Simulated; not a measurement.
# A single-molecule junction: (CH2)6 chain with thiolate ends, between Au (111) faces with adatoms

Where do the molecule's levels lie against the Fermi level, and what passes?

The experiment to be reproduced. Published conductances of hexanedithiol on gold spread over two decades, from 2 × 10⁻⁵ to 2 × 10⁻³ G0 (as collected in arXiv:0802.0629).

Program: an electronic-structure code. Level of theory: DFT PBE, plane waves, PAW; relaxation of a junction, electrodes held but for their tips, in the first sound run; inputs show where later runs differ. Results are calculated unless marked as measured.

## 1. The structure

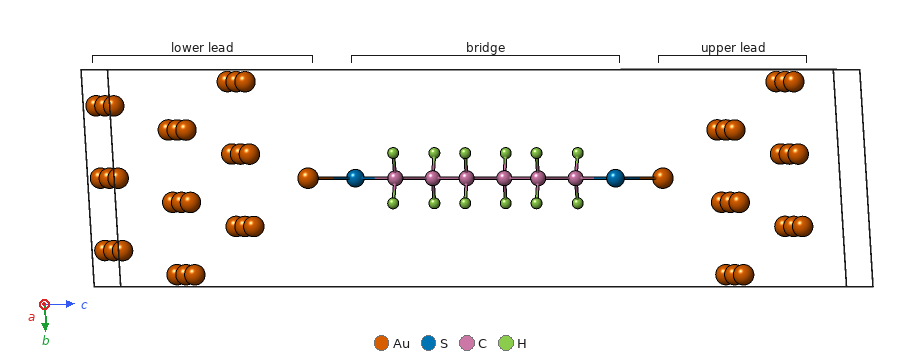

The starting structure, seen from the side, with the c axis across the page (gold orange, sulfur blue, carbon pink, hydrogen green).

The cell holds 67 atoms: 47 Au, 2 S, 6 C and 12 H. Its edges and angles: a = 8.825 Å, b = 8.825 Å, c = 26.638 Å, α = 90.0°, β = 90.0°, γ = 60.0°. Electrodes: Au (111) 3x3 face with an adatom; the apex atoms were set 12.563 Å apart; the free molecule is SCCCCCCS. Regions: lower lead, 28 atoms (28 Au); bridge, 20 atoms (2 S, 6 C and 12 H); upper lead, 19 atoms (19 Au). The structure is stacked along c, and the current runs across the ab planes.

## 2. Relaxing the junction

The bridge and the electrodes' tips relax, while 45 atoms stay at the lead's spacing, so that the ends still repeat as a lead. A lower cutoff serves here, since only the geometry is wanted.

File input.yaml:

```yaml
crystal:
  lattice:
    - [8.8246926292, 0.0, 0.0]
    - [4.4123463146, 7.6424079975, 0.0]
    - [0.0, 0.0, 26.6377955766]
  atoms:
    - { symbol: Au, position: [0.833333333, 0.833333333, 0.0] }
    - { symbol: Au, position: [0.833333333, 0.166666667, 0.0] }
    - { symbol: Au, position: [0.833333333, 0.5, 0.0] }
    - { symbol: Au, position: [0.166666667, 0.833333333, 0.0] }
    - { symbol: Au, position: [0.166666667, 0.166666667, 0.0] }
    - { symbol: Au, position: [0.166666667, 0.5, 0.0] }
    - { symbol: Au, position: [0.5, 0.833333333, 0.0] }
    - { symbol: Au, position: [0.5, 0.166666667, 0.0] }
    - { symbol: Au, position: [0.5, 0.5, 0.0] }
    - { symbol: Au, position: [0.944444444, 0.944444444, 0.09016426] }
    - { symbol: Au, position: [0.944444444, 0.277777778, 0.09016426] }
    - { symbol: Au, position: [0.944444444, 0.611111111, 0.09016426] }
    - { symbol: Au, position: [0.277777778, 0.944444444, 0.09016426] }
    - { symbol: Au, position: [0.277777778, 0.277777778, 0.09016426] }
    - { symbol: Au, position: [0.277777778, 0.611111111, 0.09016426] }
    - { symbol: Au, position: [0.611111111, 0.944444444, 0.09016426] }
    - { symbol: Au, position: [0.611111111, 0.277777778, 0.09016426] }
    - { symbol: Au, position: [0.611111111, 0.611111111, 0.09016426] }
    - { symbol: Au, position: [0.055555556, 0.055555556, 0.18032852] }
    - { symbol: Au, position: [0.055555556, 0.388888889, 0.18032852] }
    - { symbol: Au, position: [0.055555556, 0.722222222, 0.18032852] }
    - { symbol: Au, position: [0.388888889, 0.055555556, 0.18032852] }
    - { symbol: Au, position: [0.388888889, 0.388888889, 0.18032852] }
    - { symbol: Au, position: [0.388888889, 0.722222222, 0.18032852] }
    - { symbol: Au, position: [0.722222222, 0.055555556, 0.18032852] }
    - { symbol: Au, position: [0.722222222, 0.388888889, 0.18032852] }
    - { symbol: Au, position: [0.722222222, 0.722222222, 0.18032852] }
    - { symbol: Au, position: [0.5, 0.5, 0.264181281] }
    - { symbol: S, position: [0.337169756, 0.499999702, 0.332829205] }
    - { symbol: C, position: [0.483473197, 0.500000327, 0.380733076] }
    - { symbol: C, position: [0.412622681, 0.499999272, 0.432984112] }
    - { symbol: C, position: [0.534986108, 0.499999512, 0.473727704] }
    - { symbol: C, position: [0.465014598, 0.499999177, 0.526272294] }
    - { symbol: C, position: [0.587378062, 0.499999252, 0.567015888] }
    - { symbol: C, position: [0.516527571, 0.499998145, 0.619266926] }
    - { symbol: S, position: [0.662830966, 0.499998863, 0.667170796] }
    - { symbol: H, position: [0.612520344, 0.38409713, 0.375409126] }
    - { symbol: H, position: [0.496615105, 0.615904795, 0.37540932] }
    - { symbol: H, position: [0.398253478, 0.384289875, 0.437743398] }
    - { symbol: H, position: [0.282543522, 0.615707687, 0.437743606] }
    - { symbol: H, position: [0.549788629, 0.61549036, 0.469259952] }
    - { symbol: H, position: [0.665279717, 0.384509041, 0.469259874] }
    - { symbol: H, position: [0.450212009, 0.384508372, 0.530740049] }
    - { symbol: H, position: [0.334721028, 0.615489681, 0.530740123] }
    - { symbol: H, position: [0.601747377, 0.615708578, 0.562256637] }
    - { symbol: H, position: [0.717457179, 0.384290768, 0.562256388] }
    - { symbol: H, position: [0.387480417, 0.61590134, 0.624590882] }
    - { symbol: H, position: [0.503385716, 0.384093663, 0.624590684] }
    - { symbol: Au, position: [0.5, 0.5, 0.735818719] }
    - { symbol: Au, position: [0.277777778, 0.277777778, 0.81967148] }
    - { symbol: Au, position: [0.277777778, 0.611111111, 0.81967148] }
    - { symbol: Au, position: [0.277777778, 0.944444444, 0.81967148] }
    - { symbol: Au, position: [0.611111111, 0.277777778, 0.81967148] }
    - { symbol: Au, position: [0.611111111, 0.611111111, 0.81967148] }
    - { symbol: Au, position: [0.611111111, 0.944444444, 0.81967148] }
    - { symbol: Au, position: [0.944444444, 0.277777778, 0.81967148] }
    - { symbol: Au, position: [0.944444444, 0.611111111, 0.81967148] }
    - { symbol: Au, position: [0.944444444, 0.944444444, 0.81967148] }
    - { symbol: Au, position: [0.388888889, 0.388888889, 0.90983574] }
    - { symbol: Au, position: [0.388888889, 0.722222222, 0.90983574] }
    - { symbol: Au, position: [0.388888889, 0.055555556, 0.90983574] }
    - { symbol: Au, position: [0.722222222, 0.388888889, 0.90983574] }
    - { symbol: Au, position: [0.722222222, 0.722222222, 0.90983574] }
    - { symbol: Au, position: [0.722222222, 0.055555556, 0.90983574] }
    - { symbol: Au, position: [0.055555556, 0.388888889, 0.90983574] }
    - { symbol: Au, position: [0.055555556, 0.722222222, 0.90983574] }
    - { symbol: Au, position: [0.055555556, 0.055555556, 0.90983574] }
kpoints:
  mp_grid: { grid: [2, 2, 1] }
scf:
  occupations: { method: fermi_dirac, width: 0.1 }
hamiltonian:
  xc: pbe
relax:
  constraints:
    - { sites: [0, 1, 2, 3, 4, 5, 6, 7, 8, 9, 10, 11, 12, 13, 14, 15, 16, 17, 18, 19, 20, 21, 22, 23, 24, 25, 26, 49, 50, 51, 52, 53, 54, 55, 56, 57, 58, 59, 60, 61, 62, 63, 64, 65, 66] }
  f_tol: 0.06
  max_steps: 35
basis:
  ecutwfc: "350 eV"
```

The run is started by

```bash
$ dft run input.yaml --threads 16 --pin off --max-ram 32768MiB --backend cpu --events-out ev --progress --plain --runs-dir out
```

Numbers of over 12 decimals in the logs are rounded to 6 here.

Log:

```text
Warning: the atoms were moved onto the symmetric positions of the space group found under crystal.symmetry.tolerance 1.0e-5 (fractional; no operation is sought that the atoms, as they stand in a round, miss by more than twice it, and no atom is moved by as much as it), and the run uses the moved positions. Before a round's move an operation carried an atom to 8.60e-6 Å from where it should land, the largest such dist [...]
Warning: basis.ecutwfc = 350 eV is below the records' recommended 420 eV, and the density's cutoff is lower with it unless basis.ecutrho_ratio is high enough to keep the records' density cutoff: compare with a run at a higher cutoff
Engine: dft, x86_64-unknown-linux-gnu
Pseudopotentials: kind: paw
Pseudopotential: Au, paw, valence charge 19, recommended cutoff 420 eV (normal), Au.paw
Pseudopotential: S, paw, valence charge 6, recommended cutoff 420 eV (normal), S.paw
Pseudopotential: C, paw, valence charge 4, recommended cutoff 420 eV (normal), C.paw
Pseudopotential: H, paw, valence charge 1, recommended cutoff 420 eV (normal), H.paw
Functional definition: PBE
  parameter kappa = 0.804
  parameter beta = 0.066725
  exchange = pbe_x(kappa = kappa, mu = beta*pi^2/3)
  correlation = pbe_c(beta = beta)
Crystal: 67 atoms, lattice volume = 1796.504 Å³
Basis set: ecut = 350 eV, 26775 PW (Γ), exchange–correlation on 108×108×360 points (8 copies of the dense FFT grid, shifted against one another)
Bands: 565, of which v1, the nominal top of the filled ones, is band 471 counted from 1 (470 counted from 0)
Symmetry: 2 space group operations
Space group: P-1 (ITA 2), of the structure as read, at distance tolerance 1.2e-4 Å
k-points: 4
Non-local potential: Au, projectors of the file, l = 0: 3, l = 1: 2, l = 2: 2, l = 3: 1
Non-local potential: S, projectors of the file, l = 0: 2, l = 1: 2, l = 2: 2
Non-local potential: C, projectors of the file, l = 0: 2, l = 1: 2, l = 2: 1
Non-local potential: H, projectors of the file, l = 0: 2, l = 1: 1
PAW form: soft (Blöchl's): semilocal exchange-correlation on the pseudo side does not see the compensation charge
PAW one-centre angular grid: Au, 590 points (default); XC on 64 Gauss nodes
PAW one-centre angular grid: S, 110 points (default); XC on 64 Gauss nodes
PAW one-centre angular grid: C, 110 points (default); XC on 64 Gauss nodes
PAW one-centre angular grid: H, 110 points (default); XC on 64 Gauss nodes
Initial density: superposition of atomic densities (neutral atoms: chi_scale 0, normalization atom), corrected by the library's trained network
Initial wavefunctions: pseudopotential atomic-orbital guess
Functional: x = pbe(κ = 0.804, μ = 0.219515), c = pbe(β = 0.066725)
SCF iter   1: F=—  HF=-621512.946314 eV  |F-HF|=—  |Δ(HF+E_count)|=         —  Δρ=4.32e-3  dr2=5.85e0  ethr=1.77e-3  ⟨swp⟩=6.0  Hψ=8568  notcnv=0  defer=77
preconditioner: auto → LDOS  [metal: Δε(μ)=0.025 eV  Ē_g=8.774 eV  σ=0.100 eV  W_gap=0.06  n_scr=434 (ndim 8)  ℏωp=20.8 eV  f_vac=0.418  D(μ)=34.67/eV (n_scr^D=212)  β→1.0]
SCF iter   2: F=—  HF=-621512.657651 eV  |F-HF|=—  |Δ(HF+E_count)|=   2.89e-1  Δρ=3.05e-3  dr2=4.52e-1  ethr=6.22e-4  ⟨swp⟩=2.0  Hψ=2624  notcnv=0  defer=262
SCF iter   3: F=—  HF=-621512.622338 eV  |F-HF|=—  |Δ(HF+E_count)|=   3.53e-2  Δρ=8.84e-4  dr2=1.21e-1  ethr=4.80e-5  ⟨swp⟩=2.0  Hψ=3706  notcnv=0  defer=257
SCF iter   4: F=—  HF=-621512.615609 eV  |F-HF|=—  |Δ(HF+E_count)|=   6.73e-3  Δρ=3.20e-4  dr2=1.13e-2  ethr=1.29e-5  ⟨swp⟩=2.0  Hψ=3107  notcnv=0  defer=257
SCF iter   5: F=—  HF=-621512.616788 eV  |F-HF|=—  |Δ(HF+E_count)|=   1.18e-3  Δρ=1.85e-4  dr2=2.76e-3  ethr=1.20e-6  ⟨swp⟩=2.0  Hψ=3126  notcnv=0  defer=257
SCF iter   6: F=—  HF=-621512.616547 eV  |F-HF|=—  |Δ(HF+E_count)|=   2.41e-4  Δρ=6.61e-5  dr2=2.14e-4  ethr=2.94e-7  ⟨swp⟩=2.0  Hψ=3180  notcnv=0  defer=256
SCF iter   7: F=-621512.616444 eV  HF=-621512.616516 eV  |F-HF|=7.16e-5  |Δ(HF+E_count)|=   3.12e-5  Δρ=2.23e-5  dr2=7.51e-5  ethr=9.56e-9  ⟨swp⟩=2.2  Hψ=7372  notcnv=0
SCF 1 converged in 7 iterations: F = -621512.616444 eV  dr2 = 7.51e-5
  greatest PAW one-centre occupation: 1.001 electrons in one spin orbital (limit 2), on the Au atom at site 50 (counted from 0), in its partial waves of l = 0
relax step   1: F+E_penalty+E_count = -621512.61644417 eV  Δ(F+E_penalty+E_count) = +0.000e0 eV  max|allowed force component| = 5.915e-1 eV/Å  Δτ_max = 0.0000 Å  (7 SCF iters, dr2 threshold 9.00e-5 eV, accepted)
Initial density: handed on by an earlier stage of this run
Initial wavefunctions: those handed on with the density
iter 1 solved again at ethr=5.84e-5 eV; its pass at ethr=3.10e-3 eV (dr2=5.50e-1 eV) is discarded
SCF iter   1: F=—  HF=-621512.760404 eV  |F-HF|=—  |Δ(HF+E_count)|=         —  Δρ=5.52e-3  dr2=4.28e-1  ethr=5.84e-5  ⟨swp⟩=2.0  Hψ=8422  notcnv=0  defer=248
preconditioner: auto → LDOS  [metal: Δε(μ)=0.126 eV  Ē_g=8.954 eV  σ=0.100 eV  W_gap=0.28  n_scr=434 (ndim 8)  ℏωp=20.8 eV  f_vac=0.421  D(μ)=31.10/eV (n_scr^D=176)  β→1.0]
SCF iter   2: F=—  HF=-621512.725266 eV  |F-HF|=—  |Δ(HF+E_count)|=   3.51e-2  Δρ=2.22e-3  dr2=1.52e-1  ethr=4.54e-5  ⟨swp⟩=3.0  Hψ=3790  notcnv=0  defer=248
SCF iter   3: F=—  HF=-621512.686387 eV  |F-HF|=—  |Δ(HF+E_count)|=   3.89e-2  Δρ=8.60e-4  dr2=2.16e-2  ethr=1.61e-5  ⟨swp⟩=3.0  Hψ=3717  notcnv=0  defer=248
SCF iter   4: F=—  HF=-621512.683455 eV  |F-HF|=—  |Δ(HF+E_count)|=   2.93e-3  Δρ=2.15e-4  dr2=1.35e-3  ethr=2.30e-6  ⟨swp⟩=2.0  Hψ=3880  notcnv=0  defer=252
SCF iter   5: F=—  HF=-621512.683295 eV  |F-HF|=—  |Δ(HF+E_count)|=   1.60e-4  Δρ=5.78e-5  dr2=1.60e-4  ethr=1.43e-7  ⟨swp⟩=2.0  Hψ=3294  notcnv=0  defer=252
SCF iter   6: F=-621512.683275 eV  HF=-621512.683283 eV  |F-HF|=7.60e-6  |Δ(HF+E_count)|=   1.23e-5  Δρ=2.01e-5  dr2=1.16e-5  ethr=2.32e-9  ⟨swp⟩=3.0  Hψ=8579  notcnv=0
SCF 2 converged in 6 iterations: F = -621512.683275 eV  dr2 = 1.16e-5
relax step   2: F+E_penalty+E_count = -621512.68327503 eV  Δ(F+E_penalty+E_count) = -6.683e-2 eV  max|allowed force component| = 1.148e0 eV/Å  Δτ_max = 0.1909 Å  (6 SCF iters, dr2 threshold 2.19e-5 eV, accepted)
SCF iter   1: F=—  HF=-621512.824708 eV  |F-HF|=—  |Δ(HF+E_count)|=         —  Δρ=3.82e-3  dr2=1.31e-1  ethr=1.51e-4  ⟨swp⟩=4.0  Hψ=5294  notcnv=0  defer=271
preconditioner: auto → LDOS  [metal: Δε(μ)=0.132 eV  Ē_g=8.954 eV  σ=0.100 eV  W_gap=0.30  n_scr=434 (ndim 8)  ℏωp=20.8 eV  f_vac=0.420  D(μ)=31.29/eV (n_scr^D=176)  β→1.0]
SCF iter   2: F=—  HF=-621512.809405 eV  |F-HF|=—  |Δ(HF+E_count)|=   1.53e-2  Δρ=1.47e-3  dr2=5.71e-2  ethr=1.39e-5  ⟨swp⟩=3.0  Hψ=4188  notcnv=0  defer=271
[...]
E_vpaw       = -17056.626267  (= ΣTr[D̂ρ^β])
  E_aug_tail   = 0.138889  (compensation charges beyond the density's cutoff)
  E_ewald      = 459634.073690
  E_smearing   = -1.005969  (= −TS)
  E_closure    = -0.000000  (closes the sum)
  Σ components = -621512.810533   (vs F -621512.810533, Δ=0.00e0)
--- Forces (eV/Å), atoms counted from 1 ---
  atom   1  Au    -0.02138577     0.00112811    -0.00789248
  atom   2  Au    -0.00373343     0.00390678     0.00281538
  atom   3  Au     0.00195474     0.00429876     0.00617427
  atom   4  Au     0.00373343    -0.00390678    -0.00281538
  atom   5  Au     0.02138577    -0.00112811     0.00789248
  atom   6  Au    -0.00195474    -0.00429876    -0.00617427
  atom   7  Au     0.01415093     0.01930125     0.00409486
  atom   8  Au    -0.01415093    -0.01930125    -0.00409486
  atom   9  Au     0.00000000     0.00000000     0.00000000
  atom  10  Au     0.00052386     0.01036762    -0.23865365
  atom  11  Au    -0.05538765     0.01637042    -0.18742570
  atom  12  Au    -0.01176811     0.01636183    -0.23161932
  atom  13  Au    -0.01727364    -0.06394916    -0.16682271
  atom  14  Au     0.05991986     0.03595620    -0.16218956
  atom  15  Au     0.01714826    -0.00288387    -0.28745502
  atom  16  Au     0.01724932    -0.01251443    -0.21016846
  atom  17  Au     0.00359319     0.00768709    -0.31419344
  atom  18  Au    -0.00691020    -0.00593955    -0.32716465
  atom  19  Au     0.00232313    -0.00707553     0.06788326
  atom  20  Au     0.01322257    -0.00402262     0.09217144
  atom  21  Au    -0.12664720     0.07659859     0.08843858
  atom  22  Au    -0.00239523     0.01419615     0.09421642
  atom  23  Au    -0.46135647    -0.31900466    -0.18035368
  atom  24  Au     0.12702073     0.40861911     0.04420048
  atom  25  Au     0.00162396    -0.12256124     0.11393079
  atom  26  Au     0.28747751    -0.08906137     0.20015761
  atom  27  Au     0.05968559     0.03335024     0.15961091
  atom  28  Au     0.02364594     0.01256877    -0.04345563
  atom  29  S     -0.00019604    -0.01279464     0.03227216
  atom  30  C      0.01996319     0.00965201     0.00983043
  atom  31  C     -0.02808703    -0.00055069     0.00116598
  atom  32  C      0.05606918     0.00381881    -0.03809458
  atom  33  C     -0.05606918    -0.00381881     0.03809458
  atom  34  C      0.02808703     0.00055069    -0.00116598
  atom  35  C     -0.01996319    -0.00965201    -0.00983043
  atom  36  S      0.00019604     0.01279464    -0.03227216
  atom  37  H      0.00134235     0.00765361    -0.00028705
  atom  38  H     -0.00636168    -0.00723692    -0.00369948
  atom  39  H      0.01067268    -0.00037652     0.00344945
  atom  40  H      0.01158967    -0.00352592     0.00181619
[...]
atom  56  Au     0.12664720    -0.07659859    -0.08843858
  atom  57  Au    -0.01322257     0.00402262    -0.09217144
  atom  58  Au    -0.00232313     0.00707553    -0.06788326
  atom  59  Au     0.00691020     0.00593955     0.32716465
  atom  60  Au    -0.00359319    -0.00768709     0.31419344
  atom  61  Au    -0.01724932     0.01251443     0.21016846
  atom  62  Au    -0.01714826     0.00288387     0.28745502
  atom  63  Au    -0.05991986    -0.03595620     0.16218956
  atom  64  Au     0.01727364     0.06394916     0.16682271
  atom  65  Au     0.01176811    -0.01636183     0.23161932
  atom  66  Au     0.05538765    -0.01637042     0.18742570
  atom  67  Au    -0.00052386    -0.01036762     0.23865365
  max |Σ_I F_I| component: 1.67e-16 eV/Å
--- Relaxed structure (5 steps of the walk, 4 accepted, 0 SCFs on fresh bases) ---
  F+E_penalty+E_count = -621512.81053281 eV   max|allowed force component| = 5.607e-2 eV/Å
  atoms:
    - { symbol: Au, position: [0.833333, 0.833333, 4.1011969941054633e-17] }
    - { symbol: Au, position: [0.833333, 0.166666667, 4.1011969941054633e-17] }
    - { symbol: Au, position: [0.833333, 0.5, 4.1011969941054633e-17] }
    - { symbol: Au, position: [0.166666667, 0.833333, 4.1011969941054633e-17] }
    - { symbol: Au, position: [0.166666667, 0.166666667, 4.1011969941054633e-17] }
    - { symbol: Au, position: [0.166667, 0.5, 4.1011969941054633e-17] }
    - { symbol: Au, position: [0.500000, 0.833333, 4.1011969941054633e-17] }
    - { symbol: Au, position: [0.500000, 0.166666667, 4.1011969941054633e-17] }
    - { symbol: Au, position: [0.5, 0.5, 4.1011969941054633e-17] }
    - { symbol: Au, position: [0.944444, 0.944444, 0.090164] }
    - { symbol: Au, position: [0.944444, 0.277778, 0.090164] }
    - { symbol: Au, position: [0.944444, 0.611111111, 0.090164] }
    - { symbol: Au, position: [0.277778, 0.944444, 0.090164] }
    - { symbol: Au, position: [0.277777778, 0.277778, 0.090164] }
    - { symbol: Au, position: [0.277778, 0.611111111, 0.090164] }
    - { symbol: Au, position: [0.611111111, 0.944444, 0.090164] }
    - { symbol: Au, position: [0.611111111, 0.277778, 0.090164] }
    - { symbol: Au, position: [0.611111, 0.611111111, 0.090164] }
    - { symbol: Au, position: [0.055556, 0.055556, 0.180329] }
    - { symbol: Au, position: [0.055556, 0.388888889, 0.180329] }
    - { symbol: Au, position: [0.055556, 0.722222, 0.180329] }
    - { symbol: Au, position: [0.388889, 0.055556, 0.180329] }
    - { symbol: Au, position: [0.388889, 0.388888889, 0.180329] }
    - { symbol: Au, position: [0.388889, 0.722222, 0.180329] }
    - { symbol: Au, position: [0.722222, 0.055556, 0.180329] }
    - { symbol: Au, position: [0.722222, 0.388888889, 0.180329] }
    - { symbol: Au, position: [0.722222, 0.722222, 0.180329] }
    - { symbol: Au, position: [0.497811, 0.499955, 0.260426] }
    - { symbol: S, position: [0.361438, 0.493032, 0.331600] }
    - { symbol: C, position: [0.500442, 0.501351, 0.380945] }
    - { symbol: C, position: [0.422388, 0.500200, 0.431709] }
    - { symbol: C, position: [0.537145, 0.500403, 0.474334] }
    - { symbol: C, position: [0.462855, 0.499597, 0.525666] }
    - { symbol: C, position: [0.577612, 0.499800, 0.568291] }
    - { symbol: C, position: [0.499558, 0.498649, 0.619055] }
    - { symbol: S, position: [0.638562, 0.506968, 0.668400] }
    - { symbol: H, position: [0.632665, 0.387367, 0.377273] }
    - { symbol: H, position: [0.509825, 0.620299, 0.376538] }
    - { symbol: H, position: [0.406925, 0.383929, 0.434514] }
    - { symbol: H, position: [0.289824, 0.615086, 0.434732] }
    - { symbol: H, position: [0.553429, 0.616190, 0.470876] }
    - { symbol: H, position: [0.669565, 0.385282, 0.470706] }
    - { symbol: H, position: [0.446571, 0.383810, 0.529124] }
    - { symbol: H, position: [0.330435, 0.614718, 0.529294] }
    - { symbol: H, position: [0.593075, 0.616071, 0.565486] }
    - { symbol: H, position: [0.710176, 0.384914, 0.565268] }
    - { symbol: H, position: [0.367335, 0.612633, 0.622727] }
    - { symbol: H, position: [0.490175, 0.379701, 0.623462] }
    - { symbol: Au, position: [0.502189, 0.500045, 0.739574] }
    - { symbol: Au, position: [0.277777778, 0.277778, 0.819671] }
    - { symbol: Au, position: [0.277778, 0.611111111, 0.819671] }
    - { symbol: Au, position: [0.277778, 0.944444, 0.819671] }
    - { symbol: Au, position: [0.611111111, 0.277778, 0.819671] }
    - { symbol: Au, position: [0.611111, 0.611111111, 0.819671] }
    - { symbol: Au, position: [0.611111111, 0.944444, 0.819671] }
    - { symbol: Au, position: [0.944444, 0.277778, 0.819671] }
    - { symbol: Au, position: [0.944444, 0.611111111, 0.819671] }
    - { symbol: Au, position: [0.944444, 0.944444, 0.819671] }
    - { symbol: Au, position: [0.388889, 0.388888889, 0.909836] }
    - { symbol: Au, position: [0.388889, 0.722222, 0.909836] }
    - { symbol: Au, position: [0.388889, 0.055556, 0.909836] }
    - { symbol: Au, position: [0.722222, 0.388888889, 0.909836] }
    - { symbol: Au, position: [0.722222, 0.722222, 0.909836] }
    - { symbol: Au, position: [0.722222, 0.055556, 0.909836] }
    - { symbol: Au, position: [0.055556, 0.388888889, 0.909836] }
    - { symbol: Au, position: [0.055556, 0.722222, 0.909836] }
    - { symbol: Au, position: [0.055556, 0.055556, 0.909836] }
[key lines of the parts left out:]
SCF converged after 8 iterations
Free energy (F): -621512.810533 eV
Fermi energy:    7.076050 eV
```

The job ended after 1.9 min (16 threads of AMD EPYC 7R43, shared host; peak memory 11 GiB).

This run has no spin polarisation although its electron count is odd.

(Part 1 of 3 ends here.)

[Logs are printed without paths, hosts, clocks, repeated set-up lines and the standing remarks that a program may print on its own settings, such as how far it seeks lower states.]

[Hosts, paths, dates, database ids (printed as entryN), source tags and the programs' standing remarks are cut or masked in the printed files.]
